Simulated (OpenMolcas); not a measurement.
# Ag³⁺ among point charges: CASSCF and CASPT2 levels and susceptibility

Aim: the splitting of the states of Ag³⁺ in the field of 6 point charges, its lowest levels with spin-orbit coupling and its magnetic susceptibility.

Method: state-averaged CASSCF and CASPT2, spin-orbit coupling by RASSI with atomic mean-field integrals. Code: OpenMolcas 26.06.

### Step 1. The system

* Species: Ag³⁺ (silver, Z = 47, 44 electrons)
* Basis: ANO-RCC-VDZP [6s5p3d1f], 43 functions
* Scalar Hamiltonian: DKH2, point nucleus
* Inactive shells: 1s 2s 2p 3s 3p 3d 4s 4p
* Active space: 8 electrons in 5 orbitals (4d)
* Some configurations of this space: 4d8
* Orbitals: optimised for each spin and parity, averaged over all roots

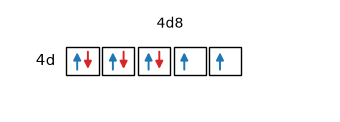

Occupation of the outer shells (arrows by Hund's rule).

The ion sits among 6 point charges of -1.1 e arranged as an octahedron (Oh), 2.21 Å from the ion.

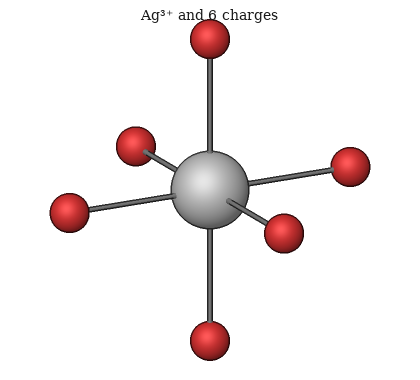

The ion and the point charges (red).

Each step is its own input file, run in one work folder so that later steps find the files of earlier ones. Labels, J, g values, rates, χT and fits are worked out afterwards by a script from the matrices that RASSI stores. The input lists half of the charges; inversion (Group=XYZ) makes the rest.

### Step 2. One- and two-electron integrals

The input, a.inp:

```
&GATEWAY
Coord
1

Ag 0.0 0.0 0.0
Basis=ANO-RCC-VDZP
Group=XYZ
NoMove
AngMom=0.0 0.0 0.0
AMFI
XField
3 Angstrom 0
2.210000 0.000000 0.000000 -1.100000
0.000000 2.210000 0.000000 -1.100000
0.000000 0.000000 2.210000 -1.100000
&SEWARD
```

Run with:

```console
$ OMP_NUM_THREADS=1 MOLCAS_MEM=1689 MOLCAS_PROJECT=a pymolcas a.inp > a.log
```

The program printed:

```text
Basis set label: AG.ANO-RCC...6S5P3D1F.

      Electronic valence basis set:
      ------------------
      Associated Effective Charge  47.000000 au
      Associated Actual Charge     47.000000 au
      Nuclear Model: Point charge

      Shell  nPrim  nBasis  Cartesian Spherical Contaminant
         s      21       6        X
         p      18       5        X
         d      13       3                 X
         f       6       1                 X
                  Relativistic Douglas-Kroll-Hess integrals:
                    - DKH order of Hamiltonian: 2
                    - DKH order of Properties : 0
                  Atomic mean-field integrals
```

### Step 3. Reference wave functions, triplets of even parity, 10 roots

The input, a.inp:

```
&RASSCF
FileOrb=start.orb
Symmetry=1
Spin=3
nActEl=8 0 0
Inactive=9 9
Ras2=5 0
CIRoot=10 10 1
SDav=10
CIMx=300
Iter=120 100
PrWF=0.3
OrbListing=Nothing
MaxOrb=0
>>> COPY $Project.JobIph JOB001
```

Run with:

```console
$ OMP_NUM_THREADS=1 MOLCAS_MEM=1689 MOLCAS_PROJECT=a pymolcas a.inp > a.log
```

start.orb holds the contracted functions of the basis, ordered by shell, or the orbitals of the step before.

The program printed (excerpt; [...] marks lines left out):

```text
[...]
      Number of active orbitals                  5
[...]
      Spin quantum number                      1.0
[...]
      Active orbitals                            5   0
[...]
      Number of CSFs                            10
      Number of root(s) required                10
[...]
      Convergence after  8 iterations
[...]
      Natural orbitals and occupation numbers for root  1
      sym 1:   2.000000   2.000000   1.000000   2.000000   1.000000
      Natural orbitals and occupation numbers for root  2
      sym 1:   2.000000   1.110595   1.889405   1.889405   1.110595
      Natural orbitals and occupation numbers for root  3
      sym 1:   1.019587   2.000000   1.019587   1.980413   1.980413
::    RASSCF root number  1 Total energy:  -5314.41266279
::    RASSCF root number  2 Total energy:  -5314.40137056
::    RASSCF root number  3 Total energy:  -5314.40137056
[...]
::    RASSCF root number  7 Total energy:  -5314.39260969
::    RASSCF root number  8 Total energy:  -5314.32893186
::    RASSCF root number  9 Total energy:  -5314.32893186
::    RASSCF root number 10 Total energy:  -5314.32893186
```

### Step 4. CASSCF: singlets of even parity, 15 roots

The input, a.inp:

```
&RASSCF
FileOrb=start.orb
Symmetry=1
Spin=1
nActEl=8 0 0
Inactive=9 9
Ras2=5 0
CIRoot=15 15 1
SDav=15
CIMx=300
Iter=120 100
PrWF=0.3
OrbListing=Nothing
MaxOrb=0
>>> COPY $Project.JobIph JOB002
```

The program printed (excerpt; [...] marks lines left out):

```text
[...]
      Number of active orbitals                  5
[...]
      Spin quantum number                      0.0
[...]
      Active orbitals                            5   0
[...]
      Number of CSFs                            15
      Number of root(s) required                15
[...]
      Convergence after  7 iterations
[...]
      Natural orbitals and occupation numbers for root  1
      sym 1:   1.884773   1.765454   1.185377   1.979019   1.185377
      Natural orbitals and occupation numbers for root  2
      sym 1:   1.868058   1.987376   1.185377   1.773811   1.185377
      Natural orbitals and occupation numbers for root  3
      sym 1:   1.534330   1.999514   1.545387   1.470594   1.450175
::    RASSCF root number  1 Total energy:  -5314.34519231
::    RASSCF root number  2 Total energy:  -5314.34519231
::    RASSCF root number  3 Total energy:  -5314.33691589
[...]
::    RASSCF root number 12 Total energy:  -5314.30127236
::    RASSCF root number 13 Total energy:  -5314.30127236
::    RASSCF root number 14 Total energy:  -5314.30127236
::    RASSCF root number 15 Total energy:  -5314.16593142
```

### Step 5. State interaction with spin-orbit coupling

The input, a.inp:

```
&RASSI
NrOfJobIphs=2 10 15
1 2 3 4 5 6 7 8 9 10
1 2 3 4 5 6 7 8 9 10 11 12 13 14 15
IphNames
JOB001
JOB002
EJob
SpinOrbit
DIPRint=1.0
SOCoupling=1000.0
Subsets=2
Property=9
'ANGMOM' 1 'ANGMOM' 2 'ANGMOM' 3 'MLTPL  1' 1 'MLTPL  1' 2 'MLTPL  1' 3
'AMFI' 1 'AMFI' 2 'AMFI' 3
SOProperty=3
'ANGMOM' 1 'ANGMOM' 2 'ANGMOM' 3
```

The program printed:

```text
SPIN-FREE ENERGIES:
  (Shifted by EMIN (a.u.) =      -5314.4126627853)

 SF State       Relative EMIN(au)   Rel lowest level(eV)    D:o, cm**(-1)      L_eff

     1             0.0000000000        0.0000000000              0.0000         3.0
     2             0.0112922250        0.3072770953           2478.3569         3.0
     3             0.0112922250        0.3072770953           2478.3569         3.0
     4             0.0112922250        0.3072770953           2478.3569         3.0
     5             0.0200530949        0.5456725100           4401.1456         3.0
     6             0.0200530949        0.5456725100           4401.1456         3.0
     7             0.0200530949        0.5456725100           4401.1456         3.0
    11             0.0674704754        1.8359651657          14808.0577         2.2
    12             0.0674704754        1.8359651657          14808.0577         2.2
    13             0.0757468996        2.0611781409          16624.5229         2.1
    14             0.0757468996        2.0611781409          16624.5229         2.1
    15             0.0757468996        2.0611781409          16624.5229         2.1
    10             0.0837309226        2.2784344748          18376.8134         1.0
     8             0.0837309226        2.2784344748          18376.8134         1.0
     9             0.0837309226        2.2784344748          18376.8134         1.0
    16             0.1017294615        2.7681996700          22327.0361         4.0
    17             0.1044878382        2.8432589238          22932.4298         4.0
    18             0.1044878382        2.8432589238          22932.4298         4.0
    19             0.1044878382        2.8432589238          22932.4298         4.0
    20             0.1089610997        2.9649825690          23914.1972         3.9
    21             0.1089610997        2.9649825690          23914.1972         3.9
    22             0.1113904261        3.0310879084          24447.3727         4.0
    23             0.1113904261        3.0310879084          24447.3727         4.0
    24             0.1113904261        3.0310879084          24447.3727         4.0
    25             0.2467313626        6.7139024079          54151.2749         0.1
     Dipole printing threshold changed to   1.00000000E+00
Eigenvalues of complex Hamiltonian:
   -----------------------------------
  (Shifted by EMIN (a.u.) =      -5314.4126627853)

 SO State       Relative EMIN(au)   Rel lowest level(eV)    D:o, cm**(-1)     J-value

     1            -0.0093576456        0.0000000000              0.0000         3.0
     2            -0.0093576456        0.0000000000              0.0000         3.2
     3            -0.0093576456        0.0000000000              0.0000         3.1
     4            -0.0008216111        0.2322773309           1873.4430         2.8
     5            -0.0008216111        0.2322773309           1873.4430         3.5
     6             0.0011089264        0.2848099323           2297.1470         1.7
     7             0.0011089264        0.2848099323           2297.1470         3.7
     8             0.0011089264        0.2848099323           2297.1470         3.7
     9             0.0053819339        0.4010843912           3234.9638         3.2
    10             0.0155914659        0.6788999078           5475.6970         2.3
    11             0.0155914659        0.6788999078           5475.6970         2.3
    12             0.0155914659        0.6788999078           5475.6970         2.2
    13             0.0158777964        0.6866913589           5538.5393         2.4
    14             0.0202222872        0.8049109764           6492.0448         2.9
    15             0.0202222872        0.8049109764           6492.0448         2.1
    16             0.0202222872        0.8049109764           6492.0448         2.1
    17             0.0294608743        1.0563057364           8519.6803         1.8
    18             0.0294608743        1.0563057364           8519.6803         1.4
    19             0.0295509179        1.0587559494           8539.4426         2.0
    20             0.0295509179        1.0587559493           8539.4426         1.5
    21             0.0295509179        1.0587559494           8539.4426         2.0
    22             0.0650400298        2.0244638809          16328.4024         2.0
    23             0.0650400298        2.0244638809          16328.4024         1.2
    24             0.0659161035        2.0483030592          16520.6783         1.8
    25             0.0659161035        2.0483030592          16520.6783         1.3
    26             0.0659161035        2.0483030592          16520.6783         1.6
    27             0.0874943223        2.6354763056          21256.5499         1.5
    28             0.0874943223        2.6354763056          21256.5499         2.0
    29             0.0883155571        2.6578232434          21436.7901         0.7
    30             0.0883155571        2.6578232434          21436.7901         0.7
    31             0.0883155571        2.6578232434          21436.7901         1.0
    32             0.0895696578        2.6919490635          21712.0334         0.1
    33             0.0927643398        2.7788807878          22413.1851         1.2
    34             0.0927643398        2.7788807877          22413.1851         1.8
    35             0.0927643398        2.7788807878          22413.1851         1.8
    36             0.1027098598        3.0495121745          24595.9744         3.2
    37             0.1053317385        3.1208571278          25171.4103         2.3
    38             0.1053317385        3.1208571278          25171.4103         3.3
    39             0.1053317385        3.1208571278          25171.4103         3.8
    40             0.1103342022        3.2569811006          26269.3242         3.2
    41             0.1103342022        3.2569811006          26269.3242         2.9
Weights of the five most important spin-orbit-free states for each spin-orbit state.

 SO State  Total energy (au)           Spin-free states, spin, and weights
 -------------------------------------------------------------------------------------------------------
    1        -0.009358       1 1.0  0.6809    4 1.0  0.1353    3 1.0  0.1234    2 1.0  0.0336    6 1.0  0.0094
    2        -0.009358       1 1.0  0.6809    2 1.0  0.1220    3 1.0  0.0852    4 1.0  0.0851    5 1.0  0.0083
    3        -0.009358       1 1.0  0.6809    2 1.0  0.1367    3 1.0  0.0836    4 1.0  0.0719    5 1.0  0.0100
    4        -0.000822       4 1.0  0.3867    2 1.0  0.3414    6 1.0  0.1500    5 1.0  0.0561    7 1.0  0.0303
    5        -0.000822       3 1.0  0.4767    2 1.0  0.1614    7 1.0  0.1273    4 1.0  0.1160    5 1.0  0.1015
    6         0.001109       2 1.0  0.2998    4 1.0  0.2960    7 1.0  0.1966    5 1.0  0.1934   19 0.0  0.0050
    7         0.001109       3 1.0  0.2993    4 1.0  0.2584    6 1.0  0.1941    7 1.0  0.1613    2 1.0  0.0414
    8         0.001109       3 1.0  0.2965    2 1.0  0.2579    6 1.0  0.1959    5 1.0  0.1620    4 1.0  0.0447
    9         0.005382       6 1.0  0.3302    5 1.0  0.3302    7 1.0  0.3302   16 0.0  0.0091    9 1.0  0.0001
   10         0.015591       1 1.0  0.2829    3 1.0  0.2347    2 1.0  0.1598    6 1.0  0.1123    4 1.0  0.0792
   11         0.015591       1 1.0  0.2829    3 1.0  0.2357    4 1.0  0.1608    6 1.0  0.1128    2 1.0  0.0771
   12         0.015591       1 1.0  0.2829    2 1.0  0.2368    4 1.0  0.2336    7 1.0  0.1133    5 1.0  0.1118
```

These steps: 5 s of run time, 1 thread of Arm Neoverse V1, shared host.

States without spin-orbit coupling:

```csv
state,degeneracy,E (cm-1),free-ion L (%)
3A2,1,0,F (100)
3T2,3,2478,F (100)
3T1,3,4401,F (100)
1E,2,14808,D (93)
1T2,3,16625,D (98)
3T1,3,18377,P (100)
1A1,1,22327,G (100)
1T1,3,22932,G (100)
1E,2,23914,G (93)
1T2,3,24447,G (98)
1A1,1,54151,S (100)
```

With spin-orbit coupling:

```csv
E (cm-1),Degeneracy,Label,2S+1
0.0,3,T2,3
1873,2,E,3
2297,3,T1,3
3235,1,A1,3
5476,3,T2,3
5539,1,A2,3
6492,3,T1,3
8520,2,E,3
8539,3,T2,3
16328,2,E,1
16521,3,T2,3
21257,2,E,3
21437,3,T1,3
21712,1,A1,3
22413,3,T2,3
24596,1,A1,1
25171,3,T1,1
26269,2,E,1
26708,3,T2,1
56922,1,A1,1
```

Powder χT (cm³ K/mol): 2.48 at 2 K, 2.49 at 5 K, 2.49 at 10 K, 2.50 at 20 K, 2.53 at 50 K, 2.57 at 100 K, 2.61 at 150 K, 2.66 at 200 K, 2.70 at 250 K, 2.75 at 300 K.

A ligand-field fit to the states below 45000 cm-1 gives 10Dq = 2409 cm-1, B = 1021 cm-1 and C = 4086 cm-1 (C/B = 4.00), with a deviation of 34 cm-1.

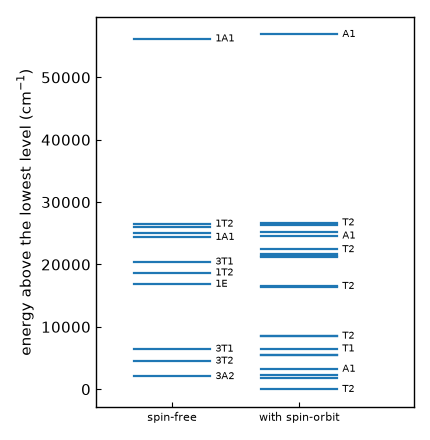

The states in the field without (left) and with (right) spin-orbit coupling.

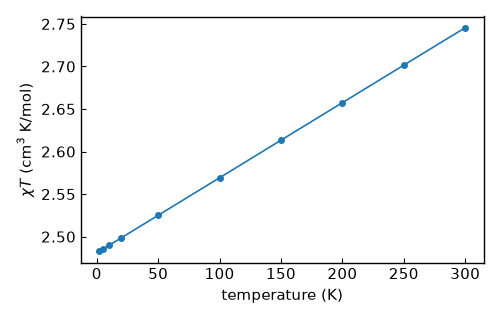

χT against temperature.

### Step 6. CASPT2: IPEA 0.25, imaginary shift 0.1 (closed shells correlated: 4s 4p)

The input, a.inp:

```
>>> COPY JOB001 $Project.JobIph
&CASPT2
Multistate=10 1 2 3 4 5 6 7 8 9 10
NoMult
Frozen=8 6
IPEA=0.25
Imaginary=0.1
MaxIter=60
WThr=0.0 0.3 0.05
PrWF=0.5
NoMix
>>> COPY JOB002 $Project.JobIph
&CASPT2
Multistate=15 1 2 3 4 5 6 7 8 9 10 11 12 13 14 15
NoMult
Frozen=8 6
IPEA=0.25
Imaginary=0.1
MaxIter=60
WThr=0.0 0.3 0.05
PrWF=0.5
NoMix
```

The program printed:

```text
Orbital specifications:
      -----------------------

      Symmetry species                           1   2
                                                ag  au
      Frozen orbitals                            8   6
      Inactive orbitals                          1   3
      Active orbitals                            5   0
      Secondary orbitals                         7  13
      Deleted orbitals                           0   0
      Number of basis functions                 21  22
Type of calculation                        SS-CASPT2
      Fock operator                              state-specific
      IPEA shift                                 0.25
      Real shift                                 0.00
      Imaginary shift                            0.10
      The input orbitals will be transformed to quasi-canonical
Reference energy:       -5314.4126627853
      E2 (Non-variational):      -0.2861177821
      Shift correction:          -0.0000963626
      E2 (Variational):          -0.2862141448
      Total energy:           -5314.6988769301
      Residual norm:              0.0000001617
      Reference weight:           0.95170
      Contributions to the CASPT2 correlation energy
      Active & Virtual Only:         -0.1367260739
      One Inactive Excited:          -0.1118770860
      Two Inactive Excited:          -0.0375146222
Reference energy:       -5314.4013705604
      E2 (Non-variational):      -0.2864915084
      Shift correction:          -0.0000974784
      E2 (Variational):          -0.2865889868
      Total energy:           -5314.6879595472
      Residual norm:              0.0000003068
      Reference weight:           0.95145
      Contributions to the CASPT2 correlation energy
      Active & Virtual Only:         -0.1368417286
      One Inactive Excited:          -0.1121012309
      Two Inactive Excited:          -0.0375485489
::    CASPT2 Root  1     Total energy:  -5314.69887693
::    CASPT2 Root  2     Total energy:  -5314.68795955
::    CASPT2 Root  3     Total energy:  -5314.68706041
::    CASPT2 Root  4     Total energy:  -5314.68818023
::    CASPT2 Root  5     Total energy:  -5314.67954528
::    CASPT2 Root  6     Total energy:  -5314.67950602
::    CASPT2 Root  7     Total energy:  -5314.67961649
::    CASPT2 Root  8     Total energy:  -5314.62373291
::    CASPT2 Root  9     Total energy:  -5314.62375452
::    CASPT2 Root 10     Total energy:  -5314.62374809
Orbital specifications:
      -----------------------

      Symmetry species                           1   2
                                                ag  au
      Frozen orbitals                            8   6
      Inactive orbitals                          1   3
      Active orbitals                            5   0
      Secondary orbitals                         7  13
      Deleted orbitals                           0   0
      Number of basis functions                 21  22
Type of calculation                        SS-CASPT2
      Fock operator                              state-specific
      IPEA shift                                 0.25
      Real shift                                 0.00
      Imaginary shift                            0.10
      The input orbitals will be transformed to quasi-canonical
Reference energy:       -5314.3451923100
      E2 (Non-variational):      -0.2971635297
      Shift correction:          -0.0001088647
      E2 (Variational):          -0.2972723944
      Total energy:           -5314.6424647043
      Residual norm:              0.0000002060
      Reference weight:           0.94884
      Contributions to the CASPT2 correlation energy
      Active & Virtual Only:         -0.1412530958
      One Inactive Excited:          -0.1128375839
      Two Inactive Excited:          -0.0430728500
Reference energy:       -5314.3451923099
      E2 (Non-variational):      -0.2971805469
      Shift correction:          -0.0001088736
      E2 (Variational):          -0.2972894205
      Total energy:           -5314.6424817305
      Residual norm:              0.0000002069
      Reference weight:           0.94884
      Contributions to the CASPT2 correlation energy
      Active & Virtual Only:         -0.1412659214
      One Inactive Excited:          -0.1128417808
      Two Inactive Excited:          -0.0430728447
::    CASPT2 Root  1     Total energy:  -5314.64246470
::    CASPT2 Root  2     Total energy:  -5314.64248173
::    CASPT2 Root  3     Total energy:  -5314.63513158
::    CASPT2 Root  4     Total energy:  -5314.63518064
::    CASPT2 Root  5     Total energy:  -5314.63459498
::    CASPT2 Root  6     Total energy:  -5314.60596314
::    CASPT2 Root  7     Total energy:  -5314.60170234
::    CASPT2 Root  8     Total energy:  -5314.60265756
::    CASPT2 Root  9     Total energy:  -5314.60205518
::    CASPT2 Root 10     Total energy:  -5314.59688316
::    CASPT2 Root 11     Total energy:  -5314.59697518
::    CASPT2 Root 12     Total energy:  -5314.59459501
::    CASPT2 Root 13     Total energy:  -5314.59470553
::    CASPT2 Root 14     Total energy:  -5314.59486615
::    CASPT2 Root 15     Total energy:  -5314.48275509
```

This run took 1.8 s in all on 1 thread of Arm Neoverse V1, shared host.

SS-CASPT2: lowest energy less the reference's lowest, -0.2862 hartree; reference weights 0.945 to 0.952.

States without spin-orbit coupling:

```csv
state,degeneracy,E (cm-1),free-ion L (%)
3A2,1,0,F (100)
3T2,3,2446,F (100)
3T1,3,4240,F (100)
1E,2,12379,D (93)
1T2,3,14026,D (98)
3T1,3,16490,P (100)
1A1,1,20392,G (100)
1T1,3,21232,G (100)
1E,2,22375,G (93)
1T2,3,22859,G (98)
1A1,1,47433,S (100)
```

With spin-orbit coupling:

| E (cm-1) | Degeneracy | Label | 2S+1 |
| --- | --- | --- | --- |
| 0 | 3 | T2 | 3 |
| 1820 | 2 | E | 3 |
| 2220 | 3 | T1 | 3 |
| 3080 | 1 | A1 | 3 |
| 5400 | 3 | T2 | 3 |
| 5530 | 1 | A2 | 3 |
| 6410 | 3 | T1 | 3 |
| 7950 | 2 | E | 3 |
| 8220 | 3 | T2 | 3 |
| 14480 | 3 | T2 | 3 |
| 14530 | 2 | E | 3 |
| 19260 | 2 | E | 3 |
| 19580 | 3 | T1 | 3 |
| 19740 | 1 | A1 | 3 |
| 20280 | 3 | T2 | 3 |
| 22700 | 1 | A1 | 1 |
| 23510 | 3 | T1 | 1 |
| 24770 | 2 | E | 1 |
| 25150 | 3 | T2 | 1 |
| 50340 | 1 | A1 | 1 |

Powder χT (cm³ K/mol): 2.48 at 2 K, 2.49 at 5 K, 2.49 at 10 K, 2.50 at 20 K, 2.53 at 50 K, 2.57 at 100 K, 2.62 at 150 K, 2.66 at 200 K, 2.71 at 250 K, 2.75 at 300 K.

### Step 7. The methods side by side

A. CASSCF
B. SS-CASPT2, IPEA 0.25, imaginary shift 0.1 (closed shells correlated: 4s 4p)

```csv
method,ground state,first state of that spin (cm-1),first gap with spin-orbit (cm-1),χT at 300 K
A,3A2,3T2 2478,1873.4,2.75
B,3A2,3T2 2446,1815.9,2.75
```

### Step 8. Summary of results

| quantity | value |
| --- | --- |
| method | SS-CASPT2, IPEA 0.25, imaginary shift 0.1 (closed shells correlated: 4s 4p) |
| spin-free ground state | 3A2, 1-fold in its orbital part |
| first state of the same spin within the active space | 3T2 at 2450 cm⁻¹ |
| lowest level | 3-fold T2 |
| next level | 1815.9 cm⁻¹ |
| χT at 300 K | 2.75 cm³ K/mol |
| effective moment at 300 K | 4.69 μB |

Cost by method:

```csv
method,time of its own steps,time with the reference
A. CASSCF,5 s,5 s
"B. SS-CASPT2, IPEA 0.25, imaginary shift 0.1, +4s 4p",1.8 s,6.7 s
```

Times are of one thread on a shared host.

In words: The spin-free ground state (3A2) comes to 100 % from free-ion F terms and keeps the highest spin of the shell. χT at 300 K is 2.75, against 1.00 cm³ K/mol for the spin alone, so orbital moment adds to it. CASPT2 does not keep the components of a term degenerate, and the means are used. The field of point charges can differ much from that of real complexes. This is an electrostatic model: the charges have no orbitals.
